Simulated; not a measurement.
**P_F (+1) in a 54-atom cell of LiF (Fm-3m)**

One charge state (+1) of a substitutional impurity in LiF (Fm-3m), run in a cell of 54 host atoms with 1 F taken out and 1 P put in.

Program: an electronic-structure code. Level of theory: plane-wave PAW DFT, PBEsol; relaxation and single points of a defect supercell at fixed charge in a uniform background. Results are calculated unless marked as measured.

**1. The structure**

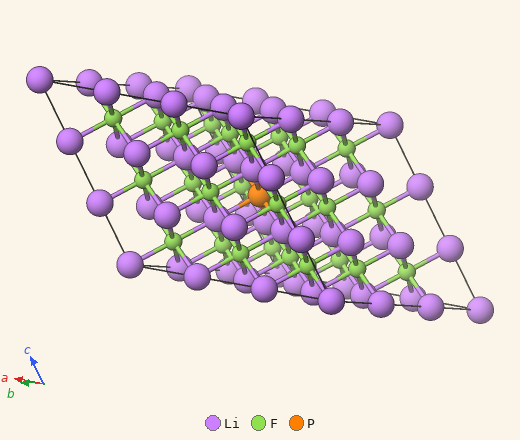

Start, viewed from a free direction; lithium purple, fluorine green, phosphorus orange. Bonds to atoms that aren't drawn are left out. Some periodic images of atoms are drawn too.

The cell holds 54 atoms: 27 Li, 26 F and 1 P. Cell: a = 8.499 Å, b = 8.499 Å, c = 8.499 Å, α = 60.0°, β = 60.0°, γ = 60.0°. It derives from LiF (space group Fm-3m). Nearest the centre at fractional (0.500, 0.500, 0.500): P28 at 0.00 Å, Li29 at 2.00 Å, Li35 at 2.00 Å, Li51 at 2.00 Å, Li47 at 2.00 Å, Li45 at 2.00 Å, Li33 at 2.00 Å, F12 at 2.83 Å. The cell carries charge +1.

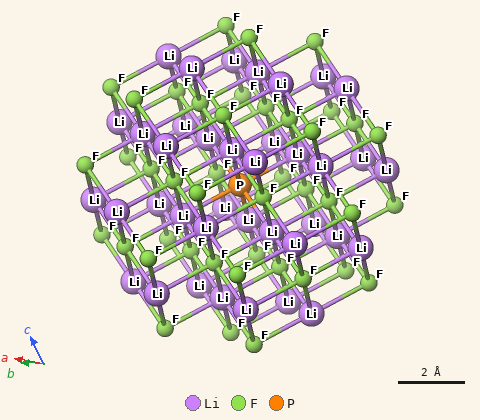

The atoms within 5 Å of the centre.

Screening for the image-charge correction: ε∞ = 2.09, ε0 = 9.46, from a response run on this crystal (DFPT, PBEsol) at that run's own cell.

The cell's shortest repeat is 8.5 Å.

The total moment is held at 1 μB.

**2. Relaxation, PBEsol**

Each atom starts 0.05 Å or so off its site in a random direction: a symmetric start keeps its symmetry, and would miss off-centre moves and Jahn–Teller distortions. Forces are taken at one point at (¼, ¼, ¼). The cell holds 1 electron fewer than the neutral one, with a uniform background that keeps it neutral on the whole. The electron count is odd, so at least one spin is unpaired; this run locks the moment at 1 μB.

Input file qp1_M1.relax/input.yaml:

```yaml
crystal:
  lattice:
    - [0.0, 6.00988155, 6.00988155]
    - [6.00988155, 0.0, 6.00988155]
    - [6.00988155, 6.00988155, 0.0]
  atoms:
    - { symbol: Li, position: [0.0, 0.0, 0.0] }
    - { symbol: F, position: [0.16666667, 0.16666667, 0.16666667] }
    - { symbol: Li, position: [0.0, 0.0, 0.33333333] }
    - { symbol: F, position: [0.16666667, 0.16666667, 0.5] }
    - { symbol: Li, position: [0.0, 0.0, 0.66666667] }
    - { symbol: F, position: [0.16666667, 0.16666667, 0.83333333] }
    - { symbol: Li, position: [0.0, 0.33333333, 0.0] }
    - { symbol: F, position: [0.16666667, 0.5, 0.16666667] }
    - { symbol: Li, position: [0.0, 0.33333333, 0.33333333] }
    - { symbol: F, position: [0.16666667, 0.5, 0.5] }
    - { symbol: Li, position: [0.0, 0.33333333, 0.66666667] }
    - { symbol: F, position: [0.16666667, 0.5, 0.83333333] }
    - { symbol: Li, position: [0.0, 0.66666667, 0.0] }
    - { symbol: F, position: [0.16666667, 0.83333333, 0.16666667] }
    - { symbol: Li, position: [0.0, 0.66666667, 0.33333333] }
    - { symbol: F, position: [0.16666667, 0.83333333, 0.5] }
    - { symbol: Li, position: [0.0, 0.66666667, 0.66666667] }
    - { symbol: F, position: [0.16666667, 0.83333333, 0.83333333] }
    - { symbol: Li, position: [0.33333333, 0.0, 0.0] }
    - { symbol: F, position: [0.5, 0.16666667, 0.16666667] }
    - { symbol: Li, position: [0.33333333, 0.0, 0.33333333] }
    - { symbol: F, position: [0.5, 0.16666667, 0.5] }
    - { symbol: Li, position: [0.33333333, 0.0, 0.66666667] }
    - { symbol: F, position: [0.5, 0.16666667, 0.83333333] }
    - { symbol: Li, position: [0.33333333, 0.33333333, 0.0] }
    - { symbol: F, position: [0.5, 0.5, 0.16666667] }
    - { symbol: Li, position: [0.33333333, 0.33333333, 0.33333333] }
    - { symbol: P, position: [0.5, 0.5, 0.5] }
    - { symbol: Li, position: [0.33333333, 0.33333333, 0.66666667] }
    - { symbol: F, position: [0.5, 0.5, 0.83333333] }
    - { symbol: Li, position: [0.33333333, 0.66666667, 0.0] }
    - { symbol: F, position: [0.5, 0.83333333, 0.16666667] }
    - { symbol: Li, position: [0.33333333, 0.66666667, 0.33333333] }
    - { symbol: F, position: [0.5, 0.83333333, 0.5] }
    - { symbol: Li, position: [0.33333333, 0.66666667, 0.66666667] }
    - { symbol: F, position: [0.5, 0.83333333, 0.83333333] }
    - { symbol: Li, position: [0.66666667, 0.0, 0.0] }
    - { symbol: F, position: [0.83333333, 0.16666667, 0.16666667] }
    - { symbol: Li, position: [0.66666667, 0.0, 0.33333333] }
    - { symbol: F, position: [0.83333333, 0.16666667, 0.5] }
    - { symbol: Li, position: [0.66666667, 0.0, 0.66666667] }
    - { symbol: F, position: [0.83333333, 0.16666667, 0.83333333] }
    - { symbol: Li, position: [0.66666667, 0.33333333, 0.0] }
    - { symbol: F, position: [0.83333333, 0.5, 0.16666667] }
    - { symbol: Li, position: [0.66666667, 0.33333333, 0.33333333] }
    - { symbol: F, position: [0.83333333, 0.5, 0.5] }
    - { symbol: Li, position: [0.66666667, 0.33333333, 0.66666667] }
    - { symbol: F, position: [0.83333333, 0.5, 0.83333333] }
    - { symbol: Li, position: [0.66666667, 0.66666667, 0.0] }
    - { symbol: F, position: [0.83333333, 0.83333333, 0.16666667] }
    - { symbol: Li, position: [0.66666667, 0.66666667, 0.33333333] }
    - { symbol: F, position: [0.83333333, 0.83333333, 0.5] }
    - { symbol: Li, position: [0.66666667, 0.66666667, 0.66666667] }
    - { symbol: F, position: [0.83333333, 0.83333333, 0.83333333] }
  host:
    repeats: [3, 3, 3]
    atoms:
      - { symbol: Li, position: [0.0, 0.0, 0.0] }
      - { symbol: F, position: [0.5, 0.5, 0.5] }
total_charge: 1
basis:
  ecutwfc: 420
  xc_grid: 2
hamiltonian:
  xc: pbesol
  pseudopotentials: { kind: paw, paw: { folder: soft_1 }, xc_functional: pbe }
kpoints:
  mp_grid: { grid: [1, 1, 1], shift: [0.25, 0.25, 0.25] }
magnetization:
  spin_polarized: true
  initial_magnetization: 1
  spin_locking: { lock_magnetization: hard }
scf:
  occupations: { method: fixed }
  max_iter: 100
output:
  forces: true
  charged_corrections:
    epsilon: 2.09
    static_epsilon: 9.46
    defect_position: [0.5, 0.5, 0.5]
relax:
  f_tol: 0.02
  max_steps: 80
  random_displacement: { amplitude: 0.05, seed: 642 }
checkpoint:
  write: "../qp1_M1.relax.run"
  compress: false
  write_wavefunctions: true
  write_every: 100000
```

The run is started by

```bash
> dft run input.yaml --threads 4 --pin off --max-ram 7536MiB --backend cpu --events-out ev --progress --plain --runs-dir out
```

Numbers of over 12 decimals in the logs are rounded to 6 here.

Log:

```text
[... repeated set-up lines and file paths are left out, and long positions are rounded to six places ...]
Engine: dft, aarch64-unknown-linux-gnu
Pseudopotentials: kind: paw
Pseudopotential: Li, paw, valence charge 3, recommended cutoff 420 eV (normal), soft_1/Li.paw
Pseudopotential: F, paw, valence charge 7, recommended cutoff 420 eV (normal), soft_1/F.paw
Pseudopotential: P, paw, valence charge 5, recommended cutoff 420 eV (normal), soft_1/P.paw
Functional definition: PBEsol
  exchange = pbesol_x
  correlation = pbesol_c
Crystal: 54 atoms, lattice volume = 434.138 Å³
Basis set: ecut = 420 eV, 8441 PW (Γ), exchange–correlation on 120×120×120 points (8 copies of the dense FFT grid, shifted against one another)
Bands: 188, of which v1, the nominal top of the filled ones, is band 134 counted from 1 (133 counted from 0)
Symmetry: 1 space group operations
k-points: 1
Non-local potential: Li, projectors of the file, l = 0: 3, l = 1: 2, l = 2: 1
Non-local potential: F, projectors of the file, l = 0: 2, l = 1: 2, l = 2: 1
Non-local potential: P, projectors of the file, l = 0: 2, l = 1: 2, l = 2: 1
PAW form: soft (Blöchl's): semilocal exchange-correlation on the pseudo side does not see the compensation charge
PAW frozen core: F, regenerated for the run's functional, and the local potential with it (the file was generated under x = pbe(κ = 0.804, μ = 0.219515), c = pbe(β = 0.066725))
PAW frozen core: P, regenerated for the run's functional, and the local potential with it (the file was generated under x = pbe(κ = 0.804, μ = 0.219515), c = pbe(β = 0.066725))
PAW one-centre angular grid: Li, 110 points (default); XC on 64 Gauss nodes
PAW one-centre angular grid: F, 110 points (default); XC on 64 Gauss nodes
PAW one-centre angular grid: P, 110 points (default); XC on 64 Gauss nodes
Initial density: superposition of atomic densities (chi_scale 0.1, normalization cell, long waves kept (reshape's long-wave potential 0.51 eV rms))
Starting moments: Σ|m| = 1 μB on 54 of 54 sites
Initial wavefunctions: pseudopotential atomic-orbital guess
Functional: x = pbesol(κ = 0.804, μ = 0.123457), c = pbesol(β = 0.046)
SCF iter   1: F=—  HF=-27111.318511 eV  |F-HF|=—  |Δ(HF+E_count)|=         —  Δρ=5.06e-2 (↑4.16e-2 ↓5.06e-2)  dr2=6.27e1  dr2_m=3.34e-1  M=1.000 μB ∫|m|=1.025 μB  β_m=0.30  ethr=3.10e-3  ⟨swp⟩=5.0  Hψ=1294  notcnv=0  defer=104
preconditioner: auto → Resta (q_TF=auto, 2.516 Å⁻¹)  ε∞=2.9  [insulator: Δε(μ)=0.020 eV  Ē_g=18.961 eV  n_scr=112 (ndim 8)  ℏωp=26.0 eV  f_vac=0.000  ε∞_Penn≈2.9]
spin=Collinear: Resta preconditioning applied to the charge; magnetization (m = ρ↑ − ρ↓) channel mixes plain (no charge-response kernel on spin).
SCF iter   2: F=—  HF=-27108.331156 eV  |F-HF|=—  |Δ(HF+E_count)|=    2.99e0  Δρ=3.11e-2 (↑2.61e-2 ↓3.11e-2)  dr2=8.38e0  dr2_m=2.19e-1  M=1.000 μB ∫|m|=1.067 μB  β_m=0.31  ethr=3.10e-3  ⟨swp⟩=3.0  Hψ=619  notcnv=0  defer=105
SCF iter   3: F=—  HF=-27108.605236 eV  |F-HF|=—  |Δ(HF+E_count)|=   2.74e-1  Δρ=2.21e-2 (↑1.96e-2 ↓2.21e-2)  dr2=4.78e0  dr2_m=1.21e-1  M=1.000 μB ∫|m|=1.062 μB  β_m=0.41  ethr=3.10e-3  ⟨swp⟩=2.0  Hψ=395  notcnv=0  defer=105
SCF iter   4: F=—  HF=-27109.276532 eV  |F-HF|=—  |Δ(HF+E_count)|=   6.71e-1  Δρ=1.62e-2 (↑1.49e-2 ↓1.62e-2)  dr2=3.00e0  dr2_m=5.55e-2  M=1.000 μB ∫|m|=1.068 μB  β_m=0.45  ethr=1.79e-3  ⟨swp⟩=2.0  Hψ=396  notcnv=0  defer=105
SCF iter   5: F=—  HF=-27109.367808 eV  |F-HF|=—  |Δ(HF+E_count)|=   9.13e-2  Δρ=8.73e-3 (↑8.68e-3 ↓8.73e-3)  dr2=1.23e0  dr2_m=4.91e-3  M=1.000 μB ∫|m|=1.097 μB  β_m=0.56  ethr=1.12e-3  ⟨swp⟩=2.0  Hψ=450  notcnv=0  defer=105
SCF iter   6: F=—  HF=-27109.337772 eV  |F-HF|=—  |Δ(HF+E_count)|=   3.00e-2  Δρ=9.21e-3 (↑9.06e-3 ↓9.21e-3)  dr2=9.36e-1  dr2_m=1.07e-1  M=1.000 μB ∫|m|=1.586 μB  β_m=0.50  ethr=4.61e-4  ⟨swp⟩=2.0  Hψ=421  notcnv=0  defer=105
SCF iter   7: F=—  HF=-27109.423978 eV  |F-HF|=—  |Δ(HF+E_count)|=   8.62e-2  Δρ=6.62e-3 (↑6.37e-3 ↓6.62e-3)  dr2=6.05e-2  dr2_m=1.52e-1  M=1.000 μB ∫|m|=1.885 μB  β_m=0.75  ethr=3.51e-4  ⟨swp⟩=2.0  Hψ=338  notcnv=0  defer=103
SCF iter   8: F=—  HF=-27109.620740 eV  |F-HF|=—  |Δ(HF+E_count)|=   1.97e-1  Δρ=4.14e-3 (↑4.14e-3 ↓3.98e-3)  dr2=6.32e-2  dr2_m=4.95e-2  M=1.000 μB ∫|m|=1.946 μB  β_m=0.87  ethr=2.27e-5  ⟨swp⟩=4.0  Hψ=611  notcnv=0  defer=105
SCF iter   9: F=—  HF=-27109.725126 eV  |F-HF|=—  |Δ(HF+E_count)|=   1.04e-1  Δρ=2.48e-3 (↑2.48e-3 ↓2.43e-3)  dr2=9.63e-2  dr2_m=5.49e-4  M=1.000 μB ∫|m|=2.018 μB  β_m=0.74  ethr=2.27e-5  ⟨swp⟩=4.0  Hψ=779  notcnv=0  defer=105
SCF iter  10: F=—  HF=-27109.717361 eV  |F-HF|=—  |Δ(HF+E_count)|=   7.77e-3  Δρ=2.16e-3 (↑2.16e-3 ↓2.05e-3)  dr2=6.87e-2  dr2_m=1.36e-3  M=1.000 μB ∫|m|=2.012 μB  β_m=0.78  ethr=2.27e-5  ⟨swp⟩=2.0  Hψ=363  notcnv=0  defer=105
SCF iter  11: F=—  HF=-27109.713245 eV  |F-HF|=—  |Δ(HF+E_count)|=   4.12e-3  Δρ=1.71e-3 (↑1.63e-3 ↓1.71e-3)  dr2=4.36e-2  dr2_m=9.88e-4  M=1.000 μB ∫|m|=2.033 μB  β_m=0.88  ethr=2.27e-5  ⟨swp⟩=3.0  Hψ=447  notcnv=0  defer=105
SCF iter  12: F=—  HF=-27109.711664 eV  |F-HF|=—  |Δ(HF+E_count)|=   1.58e-3  Δρ=1.30e-3 (↑1.25e-3 ↓1.30e-3)  dr2=2.68e-2  dr2_m=2.62e-4  M=1.000 μB ∫|m|=2.024 μB  β_m=0.94  ethr=1.63e-5  ⟨swp⟩=2.0  Hψ=443  notcnv=0  defer=105
SCF iter  13: F=—  HF=-27109.708864 eV  |F-HF|=—  |Δ(HF+E_count)|=   2.80e-3  Δρ=9.43e-4 (↑8.40e-4 ↓9.43e-4)  dr2=1.20e-2  dr2_m=3.71e-4  M=1.000 μB ∫|m|=2.021 μB  β_m=0.64  ethr=1.00e-5  ⟨swp⟩=2.0  Hψ=443  notcnv=0  defer=105
SCF iter  14: F=—  HF=-27109.708064 eV  |F-HF|=—  |Δ(HF+E_count)|=   8.01e-4  Δρ=2.08e-4 (↑2.08e-4 ↓1.79e-4)  dr2=6.78e-5  dr2_m=1.29e-4  M=1.000 μB ∫|m|=2.005 μB  β_m=0.99  ethr=4.48e-6  ⟨swp⟩=3.0  Hψ=447  notcnv=0  defer=105
SCF iter  15: F=—  HF=-27109.709062 eV  |F-HF|=—  |Δ(HF+E_count)|=   9.99e-4  Δρ=1.96e-4 (↑1.80e-4 ↓1.96e-4)  dr2=7.54e-5  dr2_m=1.11e-4  M=1.000 μB ∫|m|=2.001 μB  β_m=0.99  ethr=2.54e-8  ⟨swp⟩=3.0  Hψ=805  notcnv=0  defer=105
SCF iter  16: F=—  HF=-27109.709554 eV  |F-HF|=—  |Δ(HF+E_count)|=   4.91e-4  Δρ=1.88e-4 (↑1.88e-4 ↓1.70e-4)  dr2=6.48e-5  dr2_m=1.04e-4  M=1.000 μB ∫|m|=1.997 μB  β_m=0.51  ethr=2.54e-8  ⟨swp⟩=3.0  Hψ=709  notcnv=0  defer=105
SCF iter  17: F=—  HF=-27109.710176 eV  |F-HF|=—  |Δ(HF+E_count)|=   6.23e-4  Δρ=1.59e-4 (↑1.49e-4 ↓1.59e-4)  dr2=1.86e-5  dr2_m=8.84e-5  M=1.000 μB ∫|m|=1.992 μB  β_m=0.52  ethr=2.43e-8  ⟨swp⟩=3.0  Hψ=710  notcnv=0  defer=105
SCF iter  18: F=—  HF=-27109.710960 eV  |F-HF|=—  |Δ(HF+E_count)|=   7.83e-4  Δρ=1.40e-4 (↑1.31e-4 ↓1.40e-4)  dr2=6.87e-6  dr2_m=7.10e-5  M=1.000 μB ∫|m|=1.984 μB  β_m=0.26  ethr=3.75e-9  ⟨swp⟩=6.0  Hψ=1247  notcnv=0
[...]
SCF 1 converged in 30 iterations: F = -27109.713454 eV  dr2 = 6.75e-8
  greatest PAW one-centre occupation: 1.000 electrons in one spin orbital (limit 2), on the Li atom at site 34 (counted from 0), in its partial waves of l = 0
relax step   1: F+E_penalty+E_count = -27109.71345357 eV  Δ(F+E_penalty+E_count) = +0.000e0 eV  max|allowed force component| = 4.396e0 eV/Å  Δτ_max = 0.0000 Å  (30 SCF iters, dr2 threshold 1.00e-5 eV, accepted)
[... the SCF cycles and remarks between the steps are left out from here to the last step ...]
relax step   2: F+E_penalty+E_count = -27112.07662463 eV  Δ(F+E_penalty+E_count) = -2.363e0 eV  max|allowed force component| = 2.578e0 eV/Å  Δτ_max = 0.1386 Å  (6 SCF iters, dr2 threshold 1.00e-4 eV, accepted)
relax step   3: F+E_penalty+E_count = -27113.39682748 eV  Δ(F+E_penalty+E_count) = -1.320e0 eV  max|allowed force component| = 3.942e-1 eV/Å  Δτ_max = 0.2000 Å  (6 SCF iters, dr2 threshold 1.00e-4 eV, accepted)
relax step   4: F+E_penalty+E_count = -27113.36420359 eV  Δ(F+E_penalty+E_count) = +3.262e-2 eV  max|allowed force component| = 1.622e-1 eV/Å  Δτ_max = 0.2000 Å  (13 SCF iters, dr2 threshold 9.71e-6 eV, rejected (line search))
relax step   5: F+E_penalty+E_count = -27113.44600997 eV  Δ(F+E_penalty+E_count) = -4.918e-2 eV  max|allowed force component| = 5.242e-2 eV/Å  Δτ_max = 0.0564 Å  (17 SCF iters, accepted)
relax step   6: F+E_penalty+E_count = -27113.44949399 eV  Δ(F+E_penalty+E_count) = -3.484e-3 eV  max|allowed force component| = 2.021e-2 eV/Å  Δτ_max = 0.0132 Å  (11 SCF iters, accepted)
relax step   7: F+E_penalty+E_count = -27113.44982994 eV  Δ(F+E_penalty+E_count) = -3.359e-4 eV  max|allowed force component| = 1.207e-2 eV/Å  Δτ_max = 0.0072 Å  (10 SCF iters, accepted)
relax step   8: F+E_penalty+E_count = -27113.44996948 eV  Δ(F+E_penalty+E_count) = -1.395e-4 eV  max|allowed force component| = 2.018e-3 eV/Å  Δτ_max = 0.0039 Å  (9 SCF iters, accepted)
SCF iter   1: F=—  HF=-27113.449420 eV  |F-HF|=—  |Δ(HF+E_count)|=         —  Δρ=4.60e-5 (↑4.27e-5 ↓4.60e-5)  dr2=1.74e-5  dr2_m=6.99e-8  M=1.000 μB ∫|m|=2.028 μB  β_m=0.30  ethr=5.91e-8  ⟨swp⟩=4.0  Hψ=652  notcnv=0  defer=104
SCF iter   2: F=—  HF=-27113.449978 eV  |F-HF|=—  |Δ(HF+E_count)|=   5.59e-4  Δρ=3.17e-5 (↑2.90e-5 ↓3.17e-5)  dr2=7.53e-6  dr2_m=3.25e-8  M=1.000 μB ∫|m|=2.028 μB  β_m=0.57  ethr=6.51e-9  ⟨swp⟩=1.0  Hψ=392  notcnv=0  defer=96
SCF iter   3: F=—  HF=-27113.449981 eV  |F-HF|=—  |Δ(HF+E_count)|=   3.00e-6  Δρ=7.34e-6 (↑6.94e-6 ↓7.34e-6)  dr2=5.49e-7  dr2_m=2.21e-9  M=1.000 μB ∫|m|=2.028 μB  β_m=0.58  ethr=2.82e-9  ⟨swp⟩=2.0  Hψ=548  notcnv=0  defer=96
SCF iter   4: F=-27113.449982 eV  HF=-27113.449982 eV  |F-HF|=2.82e-9  |Δ(HF+E_count)|=   6.18e-8  Δρ=2.04e-6 (↑1.69e-6 ↓2.04e-6)  dr2=4.35e-8  dr2_m=5.77e-10  M=1.000 μB ∫|m|=2.028 μB  ethr=3.75e-11  ⟨swp⟩=4.0  Hψ=989  notcnv=0
SCF 9 converged in 4 iterations: F = -27113.449982 eV  dr2 = 4.35e-8
relax step   9: F+E_penalty+E_count = -27113.44998151 eV  Δ(F+E_penalty+E_count) = -1.203e-5 eV  max|allowed force component| = 1.300e-3 eV/Å  Δτ_max = 0.0008 Å  (4 SCF iters, accepted)
NSCF: frozen V_eff on 1 k-points
the band table was solved once a step of the walk had ended and its energy, with any forces and stress, was formed, with the checks that follow a solve (1833 applications of the Hamiltonian). They found nothing against the state; [...]
SCF converged after 4 iterations
Magnetization: 1.0000 μB (134.0000 up, 133.0000 down)
Absolute magnetization: 2.0347 μB (∫|ρ↑−ρ↓|, with the PAW one-centre terms)
Spin contamination: 1.0010 ħ² per cell (⟨S²⟩ above its minimum at these occupations)
Per-site moments (μB) at R_I (Å): [(1.4029953952266829e-5, 0.799307), (-6.896304493644833e-5, 0.822687), (-2.0508238546420045e-5, 0.822468), [... 51 left out ...]
Free energy (F): -27113.449982 eV
Harris-Foulkes:  -27113.449982 eV  (|F-HF|=2.82e-9)
Internal energy: -27113.449982 eV  (E = F + TS)
E sigma→0 (E₀):  -27113.449982 eV
Fermi energy:    4.204877 (↑ 3.997615, ↓ 4.204877) eV
--- Per-component energies (eV) ---
  E_band       = -3028.887728
  E_kinetic    = 5691.246071
  E_local      = -17161.174240  (includes V_loc(G=0)·N_el)
  E_nonlocal   = 1787.486275
  E_hartree    = 5974.836372
  E_xc         = -2306.932815
  E_vxc        = -2948.173340  (∫ρ·V_xc dr)
  E_paw        = -6309.404043  (= ΣΔE_a)
  E_vpaw       = -2347.970206  (= ΣTr[D̂ρ^β])
  E_aug_tail   = 0.025960  (compensation charges beyond the density's cutoff)
  E_ewald      = -14790.683167
  E_core_change = 1.149605  (= ΣΔE_core)
  E_smearing   = -0.000000  (= −TS)
  E_closure    = 0.000000  (closes the sum)
  E_deformation_potential = 16.135177  (in the stress; not in F)
  Σ components = -27113.449982   (vs F -27113.449982, Δ=0.00e0)
--- Forces (eV/Å), atoms counted from 1 ---
  atom   1  Li    -0.00032043     0.00031641    -0.00014899
  atom   2  F     -0.00009674    -0.00075133     0.00025973
  [... 7 atoms left out ...]
  atom  10  F      0.00016223     0.00056898     0.00036452
  [... 13 atoms left out ...]
  atom  24  F      0.00061694     0.00000319    -0.00009402
  [... 3 atoms left out ...]
  atom  28  P     -0.00013534    -0.00042556     0.00000371
  atom  29  Li     0.00098917     0.00018232     0.00042192
  [... 2 atoms left out ...]
  atom  32  F     -0.00030972     0.00017994     0.00023117
  atom  33  Li    -0.00018467    -0.00005478    -0.00047350
  [... 1 atom left out ...]
  atom  35  Li    -0.00023883     0.00076675    -0.00055749
  [... 9 atoms left out ...]
  atom  45  Li     0.00041154    -0.00084800     0.00059065
  [... 1 atom left out ...]
  atom  47  Li    -0.00031291    -0.00085861     0.00003545
  [... 3 atoms left out ...]
  atom  51  Li    -0.00064357     0.00013879    -0.00043151
  [... 3 atoms left out ...]
  max |Σ_I F_I| component: 1.65e-5 eV/Å
--- Charged-cell corrections in eV (Makov–Payne, q = +1.000 e, ε = 9.460) ---
  F (periodic)     = -27113.449982  (uncorrected; the corrections below are reported, never added to it)
  E_corr1          = +0.290309  (monopole, q²α_M/2εL)
  F Makov-Payne    = -27113.159672  (F + E_corr1; no measured alignment; for a localised charge, not one spread in a band: unchecked)
  no potential alignment in this run, which stands beside a crystal: run the host's input off dft write-host-input, and read the two finished runs by dft place-levels (neither reads a slab, a wire or a sheet, whose cell leaves a vacuum)
--- Band table (eV) ---
  k-point 0 ↑: bands = ["-38.9845", "-38.9798", "-38.9786", "-38.9754", [... 180 left out ...] "18.4296", "18.6355", "18.7580", "18.8115"]
  k-point 0 ↓: bands = ["-38.9655", "-38.9600", "-38.9539", "-38.9530", [... 180 left out ...] "18.4494", "18.6409", "18.7896", "18.8585"]
--- Relaxed structure (9 steps of the walk, 8 accepted, 0 SCFs on fresh bases) ---
  F+E_penalty+E_count = -27113.44998151 eV   max|allowed force component| = 1.300e-3 eV/Å
  atoms:
    - { symbol: Li, position: [0.000434, -0.000856, 9.350185394526347e-5] }
    - { symbol: F, position: [0.166852, 0.164691, 0.166496] }
    [... 7 atoms left out ...]
    - { symbol: F, position: [0.164676, 0.498753, 0.500070] }
    [... 13 atoms left out ...]
    - { symbol: F, position: [0.500190, 0.165722, 0.833677] }
    [... 3 atoms left out ...]
    - { symbol: P, position: [0.500451, 0.499116, 0.500117] }
    - { symbol: Li, position: [0.306443, 0.307458, 0.691024] }
    [... 2 atoms left out ...]
    - { symbol: F, position: [0.500683, 0.832562, 0.166497] }
    - { symbol: Li, position: [0.307620, 0.688887, 0.307265] }
    [... 1 atom left out ...]
    - { symbol: Li, position: [0.309377, 0.690889, 0.694014] }
    [... 9 atoms left out ...]
    - { symbol: Li, position: [0.691493, 0.307399, 0.306160] }
    [... 1 atom left out ...]
    - { symbol: Li, position: [0.693279, 0.309436, 0.692938] }
    [... 3 atoms left out ...]
    - { symbol: Li, position: [0.694423, 0.690822, 0.309115] }
    [... 3 atoms left out ...]
```

Run time: 1.9 min. Hardware: 4 threads of Arm Neoverse V1, shared host; peak memory 1.2 GiB; 7.2 min of CPU time.

(Continued in part 2 of 2.)

[Logs are printed without paths, hosts, clocks, repeated set-up lines and the standing remarks that a program may print on its own settings, such as how far it seeks lower states.]

[Hosts, paths, dates, database ids (printed as entryN), source tags and the programs' standing remarks are cut or masked in the printed files.]

[A defect's name tells the site on which it was built; relaxed atoms can leave that site.]

[For some hosts the program warned that the k-mesh of the response run may be too coarse for force constants and the static dielectric constant; such warnings are not shown here.]
